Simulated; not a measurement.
**MnSe: magnetic order and moments**

Aim, for MnSe: see how the held total moment moves the results.

Method: DFT PBE, scalar-relativistic, plane waves, PAW.

## (1) Starting point

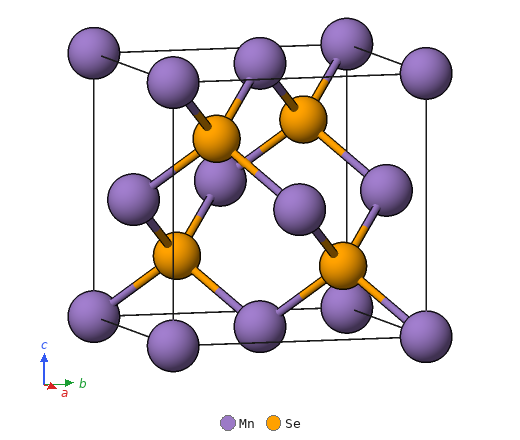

The starting structure, seen slightly off an axis (manganese light purple, selenium orange). Atoms on the faces are drawn again on the opposite ones. The cell drawn here is the conventional one.

As a file:

```cif
data_structure
_symmetry_space_group_name_H-M 'P 1'
_symmetry_Int_Tables_number 1
_cell_length_a 4.1154
_cell_length_b 4.1154
_cell_length_c 4.1154
_cell_angle_alpha 60.000
_cell_angle_beta 60.000
_cell_angle_gamma 60.000
_cell_volume 49.28
loop_
_atom_site_label
_atom_site_type_symbol
_atom_site_fract_x
_atom_site_fract_y
_atom_site_fract_z
_atom_site_occupancy
Mn1 Mn 0.00000 0.00000 0.00000 1
Se1 Se 0.75000 0.75000 0.75000 1
```

Source of the structure: the Crystallography Open Database. It is taken as it stands there.

## (2) The base input

Input file input.yaml:

```yaml
crystal:
  lattice:
    - [0.0, 2.91, 2.91]
    - [2.91, 0.0, 2.91]
    - [2.91, 2.91, 0.0]
  atoms:
    - { symbol: Mn, position: [0.0, 0.0, 0.0], spin: 4.61 }
    - { symbol: Se, position: [0.75, 0.75, 0.75] }
basis:
  ecutwfc: 420
kpoints:
  mp_grid: { grid: [12, 12, 12] }
hamiltonian:
  xc: pbe
scf:
  occupations: { method: gaussian, width: 0.1 }
output:
  forces: true
  stress: true
  eigenvalues: true
  populations: true
  write_density: true
  write_potential: true
  elf: true
  volumetric_format: npy
magnetization:
  spin_polarized: true
```

It was run beforehand and gave: -4684.2771 eV/atom at zero smearing, pressure 2.79 GPa, largest force 0.000 eV/Å, no gap on the mesh, site moments Mn +4.21, Se +0.09 μB, in 12 SCF cycles and 25 s.

## (3) Held total moment: 0 μB

Input file input.yaml:

```yaml
crystal:
  lattice:
    - [0.0, 2.91, 2.91]
    - [2.91, 0.0, 2.91]
    - [2.91, 2.91, 0.0]
  atoms:
    - { symbol: Mn, position: [0.0, 0.0, 0.0] }
    - { symbol: Se, position: [0.75, 0.75, 0.75] }
basis:
  ecutwfc: 420
kpoints:
  mp_grid: { grid: [12, 12, 12] }
hamiltonian:
  xc: pbe
scf:
  occupations: { method: gaussian, width: 0.1 }
  lower_state_search: "off"
output:
  forces: true
  stress: true
  eigenvalues: true
magnetization:
  spin_polarized: true
  initial_magnetization: 0.0
  spin_locking: { lock_magnetization: hard }
```

On the command line:

```
dft run input.yaml --threads 1 --pin off --max-ram 2560MiB --backend cpu --events-out ev --progress --plain --runs-dir out
```

Log (excerpt; [...] marks lines left out):

```text
Warning: output.stress: scf.convergence.dr2_threshold = 1e-7 eV (the SCF's general default) is looser than the 2e-10 eV advised for a printed stress (1e-10 eV for each atom of the cell: 2). What an SCF threshold leaves in a stress goes as its square root, and in the free energy as the [...]
Warning: RAYON_NUM_THREADS=1 ignored (pool sized by the plan → 1); use --threads N
[...]
Pseudopotentials: kind: paw
Pseudopotential: Mn, paw, valence charge 15, recommended cutoff 420 eV (normal), Mn.paw
Pseudopotential: Se, paw, valence charge 16, recommended cutoff 420 eV (normal), Se.paw
Functional definition: PBE
[...]
Crystal: 2 atoms, lattice volume = 49.284 Å³
Basis set: ecut = 420 eV, 941 PW (Γ), exchange–correlation on 60×60×60 points (8 copies of the dense FFT grid, shifted against one another)
Bands: 20, of which v1, the nominal top of the filled ones, is band 16 counted from 1 (15 counted from 0)
Symmetry: 24 space group operations
Space group: F-43m (ITA 216), of the structure as read, at distance tolerance 3.7e-5 Å
k-points: 72 of 1728 (time reversal used)
[...]
SCF iter   1: F=—  HF=-9376.158262 eV  |F-HF|=—  |Δ(HF+E_count)|=         —  Δρ=2.21e-1 (↑2.21e-1 ↓2.21e-1)  dr2=1.13e2  dr2_m=0.00e0  M=0.000 μB ∫|m|=0.000 μB  β_m=0.30  ethr=3.10e-3  ⟨swp⟩=4.7  Hψ=5634  notcnv=0
[...]
spin=Collinear: Kerker preconditioning applied to the charge; magnetization (m = ρ↑ − ρ↓) channel mixes plain (no charge-response kernel on spin).
[...]
SCF iter  12: F=-9366.862355 eV  HF=-9366.862355 eV  |F-HF|=1.88e-9  |Δ(HF+E_count)|=   2.03e-7  Δρ=4.34e-6 (↑4.34e-6 ↓4.34e-6)  dr2=4.66e-8  dr2_m=0.00e0  M=0.000 μB ∫|m|=0.000 μB  ethr=3.23e-10  ⟨swp⟩=5.3  Hψ=5751  notcnv=0
[...]
SCF converged after 12 iterations
Stability checked in part: among states of this total moment the steps that led to this state did not find it unstable. No probe was made; neither looks for a lower state of another moment (fixed_total_moment; see scf.lower_state_search)
Magnetization: 0.0000 μB (15.5000 up, 15.5000 down)
Absolute magnetization: 0.0000 μB (∫|ρ↑−ρ↓|)
Spin contamination: 0.0000 ħ² per cell (⟨S²⟩ above its minimum at these occupations)
Per-site moments (μB) at R_I (Å): [(0.0, 1.0395552440677456), (0.0, 1.0395552440677456)]
Free energy (F): -9366.862355 eV
[...]
E sigma→0 (E₀):  -9366.852224 eV
Entropy (-TS):   -0.020261 eV (-10.130 meV/atom)
Fermi energy:    7.605608 (↑ 7.605608, ↓ 7.605608) eV
[...]
--- Forces (eV/Å), atoms counted from 1 ---
  atom   1  Mn     0.00000000    -0.00000000     0.00000000
  atom   2  Se     0.00000000    -0.00000000     0.00000000
[...]
--- Stress (GPa, compression-positive) ---
      -15.195953       0.000000       0.000000
        0.000000     -15.195953      -0.000000
        0.000000      -0.000000     -15.195953
  P = ⅓ Tr σ = -15.1960 GPa (-151.960 kbar)
--- Band table (eV; the first three rows and the last of 144) ---
  k-point 0 ↑: bands = ["-71.1775", "-40.4857", "-40.4857", "-40.4857", "-40.4739", "-40.4739", "-39.9544", "-39.9544", "-39.9544", "-6.0398", "4.4977", "4.4977", "4.4977", "7.2680", "7.2680", "9.2780", "9.7152", "9.7152", "9.7152", "14.1951"]
[...]
```

Wall time 10 s (1 thread of Arm Neoverse V1, shared host); peak memory 0.4 GiB.

This run gives -4683.4261 eV/atom at zero smearing, pressure -15.20 GPa and no gap on the mesh. The log warns that no starting moments were given.

## (4) Held total moment set to 0.62 μB

Edit input.yaml of step 3 so:

```diff
@@ -23,3 +23,3 @@
   spin_polarized: true
-  initial_magnetization: 0.0
+  initial_magnetization: 0.62
   spin_locking: { lock_magnetization: hard }
```

On the command line:

```
dft run input.yaml --threads 1 --pin off --max-ram 2560MiB --backend cpu --events-out ev --progress --plain --runs-dir out
```

Log (excerpt; [...] marks lines left out):

```text
Warning: output.stress: scf.convergence.dr2_threshold = 1e-7 eV (the SCF's general default) is looser than the 2e-10 eV advised for a printed stress (1e-10 eV for each atom of the cell: 2). What an SCF threshold leaves in a stress goes as its square root, and in the free energy as the [...]
Warning: RAYON_NUM_THREADS=1 ignored (pool sized by the plan → 1); use --threads N
[...]
[... 4 set-up lines as earlier in the session ...]
[...]
Crystal: 2 atoms, lattice volume = 49.284 Å³
Basis set: ecut = 420 eV, 941 PW (Γ), exchange–correlation on 60×60×60 points (8 copies of the dense FFT grid, shifted against one another)
Bands: 20, of which v1, the nominal top of the filled ones, is band 16 counted from 1 (15 counted from 0)
[... 2 set-up lines as earlier in the session ...]
[...]
Magnetization: 0.6200 μB (15.8100 up, 15.1900 down)
Absolute magnetization: 0.7790 μB (∫|ρ↑−ρ↓|, with the PAW one-centre terms)
Spin contamination: 0.0143 ħ² per cell (⟨S²⟩ above its minimum at these occupations)
Per-site moments (μB) at R_I (Å): [(0.6484327860462593, 1.0395552440677456), (-0.053989606130484244, 1.0395552440677456)]
Free energy (F): -9366.895979 eV
[...]
E sigma→0 (E₀):  -9366.882663 eV
Entropy (-TS):   -0.026632 eV (-13.316 meV/atom)
Fermi energy:    7.659765 (↑ 7.543581, ↓ 7.775950) eV
[...]
--- Forces (eV/Å), atoms counted from 1 ---
  atom   1  Mn     0.00000000    -0.00000000    -0.00000000
  atom   2  Se     0.00000000    -0.00000000     0.00000000
[...]
--- Stress (GPa, compression-positive) ---
      -14.727046       0.000000       0.000000
       -0.000000     -14.727046      -0.000000
        0.000000      -0.000000     -14.727046
  P = ⅓ Tr σ = -14.7270 GPa (-147.270 kbar)
--- Band table (eV; the first three rows and the last of 144) ---
  k-point 0 ↑: bands = ["-71.5159", "-40.4832", "-40.4832", "-40.4832", "-40.4562", "-40.4562", "-40.2724", "-40.2724", "-40.2724", "-6.0090", "4.4110", "4.4110", "4.4110", "7.0139", "7.0139", "9.2336", "9.5122", "9.5122", "9.5122", "14.1469"]
[...]
```

Run time: 28 s. Hardware: 1 thread of Arm Neoverse V1, shared host; peak memory 0.42 GiB.

This run gives -4683.4413 eV/atom at zero smearing, pressure -14.73 GPa and no gap on the mesh. Site moments in spheres: Mn +0.65, Se -0.05 μB; cell moment 0.62 μB.

## (5) Held total moment: 1.25 μB

Edit input.yaml of step 4 so:

```diff
@@ -23,3 +23,3 @@
   spin_polarized: true
-  initial_magnetization: 0.62
+  initial_magnetization: 1.25
   spin_locking: { lock_magnetization: hard }
```

On the command line:

```
dft run input.yaml --threads 1 --pin off --max-ram 2560MiB --backend cpu --events-out ev --progress --plain --runs-dir out
```

Log (excerpt; [...] marks lines left out):

```text
[...]
SCF converged after 26 iterations
Stability checked in part: among states of this total moment the steps that led to this state did not find it unstable. No probe was made; neither looks for a lower state of another moment (fixed_total_moment; see scf.lower_state_search)
Magnetization: 1.2500 μB (16.1250 up, 14.8750 down)
Absolute magnetization: 1.5488 μB (∫|ρ↑−ρ↓|, with the PAW one-centre terms)
Spin contamination: 0.0993 ħ² per cell (⟨S²⟩ above its minimum at these occupations)
Per-site moments (μB) at R_I (Å): [(1.3056025098373207, 1.0395552440677456), (-0.084210445574923, 1.0395552440677456)]
Free energy (F): -9367.024782 eV
[...]
E sigma→0 (E₀):  -9367.009656 eV
Entropy (-TS):   -0.030252 eV (-15.126 meV/atom)
Fermi energy:    7.791942 (↑ 7.514249, ↓ 8.069636) eV
[...]
--- Forces (eV/Å), atoms counted from 1 ---
  atom   1  Mn     0.00000000    -0.00000000    -0.00000000
  atom   2  Se     0.00000000    -0.00000000     0.00000000
[...]
--- Stress (GPa, compression-positive) ---
      -13.338169      -0.000000       0.000000
       -0.000000     -13.338169      -0.000000
        0.000000      -0.000000     -13.338169
  P = ⅓ Tr σ = -13.3382 GPa (-133.382 kbar)
--- Band table (eV; the first three rows and the last of 144) ---
  k-point 0 ↑: bands = ["-71.9052", "-40.6950", "-40.6950", "-40.6950", "-40.4214", "-40.4214", "-40.4093", "-40.4093", "-40.4093", "-5.9873", "4.3579", "4.3579", "4.3579", "6.4580", "6.4580", "9.2120", "9.4110", "9.4110", "9.4110", "14.0779", "14.0779"]
[...]
```

Run time: 37 s. Hardware: 1 thread of Arm Neoverse V1, shared host; peak memory 0.43 GiB.

Result: -4683.5048 eV/atom at zero smearing, pressure -13.34 GPa and no gap on the mesh. Site moments in spheres: Mn +1.31, Se -0.08 μB; cell moment 1.25 μB.

## (6) Held total moment: 1.88 μB

Edit input.yaml of step 5 so:

```diff
@@ -23,3 +23,3 @@
   spin_polarized: true
-  initial_magnetization: 1.25
+  initial_magnetization: 1.88
   spin_locking: { lock_magnetization: hard }
```

On the command line:

```
dft run input.yaml --threads 1 --pin off --max-ram 2560MiB --backend cpu --events-out ev --progress --plain --runs-dir out
```

Log (excerpt; [...] marks lines left out):

```text
Warning: output.stress: scf.convergence.dr2_threshold = 1e-7 eV (the SCF's general default) is looser than the 2e-10 eV advised for a printed stress (1e-10 eV for each atom of the cell: 2). What an SCF threshold leaves in a stress goes as its square root, and in the free energy as the [...]
Warning: RAYON_NUM_THREADS=1 ignored (pool sized by the plan → 1); use --threads N
[...]
[... 4 set-up lines as earlier in the session ...]
[...]
Crystal: 2 atoms, lattice volume = 49.284 Å³
Basis set: ecut = 420 eV, 941 PW (Γ), exchange–correlation on 60×60×60 points (8 copies of the dense FFT grid, shifted against one another)
Bands: 21, of which v1, the nominal top of the filled ones, is band 16 counted from 1 (15 counted from 0)
[... 2 set-up lines as earlier in the session ...]
[...]
SCF converged after 14 iterations
Stability checked in part: among states of this total moment the steps that led to this state did not find it unstable. No probe was made; neither looks for a lower state of another moment (fixed_total_moment; see scf.lower_state_search)
Magnetization: 1.8800 μB (16.4400 up, 14.5600 down)
Absolute magnetization: 2.2712 μB (∫|ρ↑−ρ↓|, with the PAW one-centre terms)
Spin contamination: 0.0991 ħ² per cell (⟨S²⟩ above its minimum at these occupations)
Per-site moments (μB) at R_I (Å): [(1.9349950362639474, 1.0395552440677456), (-0.11740332234701946, 1.0395552440677456)]
Free energy (F): -9367.245088 eV
[...]
E sigma→0 (E₀):  -9367.232783 eV
Entropy (-TS):   -0.024610 eV (-12.305 meV/atom)
Fermi energy:    7.859526 (↑ 7.445542, ↓ 8.273510) eV
[...]
--- Forces (eV/Å), atoms counted from 1 ---
  atom   1  Mn     0.00000000     0.00000000     0.00000000
  atom   2  Se     0.00000000    -0.00000000     0.00000000
[...]
--- Stress (GPa, compression-positive) ---
      -11.905511       0.000000      -0.000000
        0.000000     -11.905511      -0.000000
        0.000000      -0.000000     -11.905511
  P = ⅓ Tr σ = -11.9055 GPa (-119.055 kbar)
--- Band table (eV; the first three rows and the last of 144) ---
[... band rows left out ...]
[...]
```

It took 25 s on 1 thread of Arm Neoverse V1, shared host; peak memory 0.43 GiB.

This run gives -4683.6164 eV/atom at zero smearing, pressure -11.91 GPa and no gap on the mesh. Site moments in spheres: Mn +1.93, Se -0.12 μB; cell moment 1.88 μB.

## (7) Held total moment: 2.5 μB

Edit input.yaml of step 6 so:

```diff
@@ -23,3 +23,3 @@
   spin_polarized: true
-  initial_magnetization: 1.88
+  initial_magnetization: 2.5
   spin_locking: { lock_magnetization: hard }
```

On the command line:

```
dft run input.yaml --threads 1 --pin off --max-ram 2560MiB --backend cpu --events-out ev --progress --plain --runs-dir out
```

Log (excerpt; [...] marks lines left out):

```text
Warning: output.stress: scf.convergence.dr2_threshold = 1e-7 eV (the SCF's general default) is looser than the 2e-10 eV advised for a printed stress (1e-10 eV for each atom of the cell: 2). What an SCF threshold leaves in a stress goes as its square root, and in the free energy as the [...]
Warning: RAYON_NUM_THREADS=1 ignored (pool sized by the plan → 1); use --threads N
[...]
[... 4 set-up lines as earlier in the session ...]
[...]
Crystal: 2 atoms, lattice volume = 49.284 Å³
Basis set: ecut = 420 eV, 941 PW (Γ), exchange–correlation on 60×60×60 points (8 copies of the dense FFT grid, shifted against one another)
Bands: 21, of which v1, the nominal top of the filled ones, is band 16 counted from 1 (15 counted from 0)
[... 2 set-up lines as earlier in the session ...]
[...]
SCF converged after 13 iterations
Stability checked in part: among states of this total moment the steps that led to this state did not find it unstable. No probe was made; neither looks for a lower state of another moment (fixed_total_moment; see scf.lower_state_search)
Magnetization: 2.5000 μB (16.7500 up, 14.2500 down)
Absolute magnetization: 2.9031 μB (∫|ρ↑−ρ↓|, with the PAW one-centre terms)
Spin contamination: 0.1077 ħ² per cell (⟨S²⟩ above its minimum at these occupations)
Per-site moments (μB) at R_I (Å): [(2.5063368451647334, 1.0395552440677456), (-0.12742801029968756, 1.0395552440677456)]
Free energy (F): -9367.531308 eV
[...]
E sigma→0 (E₀):  -9367.519371 eV
Entropy (-TS):   -0.023873 eV (-11.937 meV/atom)
Fermi energy:    7.926908 (↑ 7.424079, ↓ 8.429736) eV
[...]
--- Forces (eV/Å), atoms counted from 1 ---
  atom   1  Mn     0.00000000     0.00000000     0.00000000
  atom   2  Se     0.00000000     0.00000000     0.00000000
[...]
--- Stress (GPa, compression-positive) ---
       -9.905072       0.000000       0.000000
        0.000000      -9.905072      -0.000000
        0.000000      -0.000000      -9.905072
  P = ⅓ Tr σ = -9.9051 GPa (-99.051 kbar)
--- Band table (eV; the first three rows and the last of 144) ---
[... band rows left out ...]
[...]
```

Run time: 21 s. Hardware: 1 thread of Arm Neoverse V1, shared host; peak memory 0.43 GiB.

Result: -4683.7597 eV/atom at zero smearing, pressure -9.91 GPa and no gap on the mesh. Site moments in spheres: Mn +2.51, Se -0.13 μB; cell moment 2.50 μB.

## (8) Held total moment: 3.12 μB

Edit input.yaml of step 7 so:

```diff
@@ -23,3 +23,3 @@
   spin_polarized: true
-  initial_magnetization: 2.5
+  initial_magnetization: 3.12
   spin_locking: { lock_magnetization: hard }
```

On the command line:

```
dft run input.yaml --threads 1 --pin off --max-ram 2560MiB --backend cpu --events-out ev --progress --plain --runs-dir out
```

Log (excerpt; [...] marks lines left out):

```text
[...]
SCF converged after 13 iterations
Stability checked in part: among states of this total moment the steps that led to this state did not find it unstable. No probe was made; neither looks for a lower state of another moment (fixed_total_moment; see scf.lower_state_search)
an eigenvalue changed by more than its tolerance at an iteration that met the thresholds in force, so the SCF went on 1 time: the last check found none over its tolerance
Magnetization: 3.1200 μB (17.0600 up, 13.9400 down)
Absolute magnetization: 3.4565 μB (∫|ρ↑−ρ↓|, with the PAW one-centre terms)
Spin contamination: 0.1077 ħ² per cell (⟨S²⟩ above its minimum at these occupations)
Per-site moments (μB) at R_I (Å): [(3.029993761417691, 1.0395552440677456), (-0.11303129943085978, 1.0395552440677456)]
Free energy (F): -9367.858406 eV
[...]
E sigma→0 (E₀):  -9367.847691 eV
Entropy (-TS):   -0.021430 eV (-10.715 meV/atom)
Fermi energy:    7.999001 (↑ 7.456972, ↓ 8.541029) eV
[...]
--- Forces (eV/Å), atoms counted from 1 ---
  atom   1  Mn     0.00000000     0.00000000    -0.00000000
  atom   2  Se     0.00000000    -0.00000000     0.00000000
[...]
--- Stress (GPa, compression-positive) ---
       -7.478305       0.000000       0.000000
       -0.000000      -7.478305      -0.000000
        0.000000      -0.000000      -7.478305
  P = ⅓ Tr σ = -7.4783 GPa (-74.783 kbar)
--- Band table (eV; the first three rows and the last of 144) ---
  k-point 0 ↑: bands = ["-72.8458", "-41.6116", "-41.6116", "-41.6116", "-40.1879", "-40.1879", "-40.1879", "-40.1858", "-40.1858", "-5.9000", "4.0241", "4.0241", "4.0241", "5.7034", "5.7034", "8.9271", "8.9271", "8.9271", "9.0889", "13.8981", "13.8981", "13.8981"]
[...]
```

Run time: 24 s. Hardware: 1 thread of Arm Neoverse V1, shared host; peak memory 0.43 GiB.

This run gives -4683.9238 eV/atom at zero smearing, pressure -7.48 GPa and no gap on the mesh. Site moments in spheres: Mn +3.03, Se -0.11 μB; cell moment 3.12 μB.

## (9) Held total moment: 3.75 μB

Edit input.yaml of step 8 so:

```diff
@@ -23,3 +23,3 @@
   spin_polarized: true
-  initial_magnetization: 3.12
+  initial_magnetization: 3.75
   spin_locking: { lock_magnetization: hard }
```

On the command line:

```
dft run input.yaml --threads 1 --pin off --max-ram 2560MiB --backend cpu --events-out ev --progress --plain --runs-dir out
```

Log (excerpt; [...] marks lines left out):

```text
[...]
SCF converged after 12 iterations
Stability checked in part: among states of this total moment the steps that led to this state did not find it unstable. No probe was made; neither looks for a lower state of another moment (fixed_total_moment; see scf.lower_state_search)
Magnetization: 3.7500 μB (17.3750 up, 13.6250 down)
Absolute magnetization: 3.9394 μB (∫|ρ↑−ρ↓|, with the PAW one-centre terms)
Spin contamination: 0.0968 ħ² per cell (⟨S²⟩ above its minimum at these occupations)
Per-site moments (μB) at R_I (Å): [(3.5095943749813876, 1.0395552440677456), (-0.06903715460226609, 1.0395552440677456)]
Free energy (F): -9368.194419 eV
[...]
E sigma→0 (E₀):  -9368.188443 eV
Entropy (-TS):   -0.011951 eV (-5.976 meV/atom)
Fermi energy:    8.045826 (↑ 7.545309, ↓ 8.546344) eV
[...]
--- Forces (eV/Å), atoms counted from 1 ---
  atom   1  Mn    -0.00000000     0.00000000     0.00000000
  atom   2  Se     0.00000000    -0.00000000    -0.00000000
[...]
--- Stress (GPa, compression-positive) ---
       -4.607368      -0.000000      -0.000000
       -0.000000      -4.607368      -0.000000
       -0.000000      -0.000000      -4.607368
  P = ⅓ Tr σ = -4.6074 GPa (-46.074 kbar)
--- Band table (eV; the first three rows and the last of 144) ---
  k-point 0 ↑: bands = ["-73.1918", "-41.9520", "-41.9520", "-41.9520", "-40.0142", "-40.0142", "-40.0142", "-40.0108", "-40.0108", "-5.8538", "3.8789", "3.8789", "3.8789", "5.4302", "5.4302", "8.7787", "8.7787", "8.7787", "9.0423", "13.8286", "13.8286", "13.8286"]
[...]
```

It took 22 s on 1 thread of Arm Neoverse V1, shared host; peak memory 0.43 GiB.

Result: -4684.0942 eV/atom at zero smearing, pressure -4.61 GPa and no gap on the mesh. Site moments in spheres: Mn +3.51, Se -0.07 μB; cell moment 3.75 μB.

(Continued in part 2 of 2.)
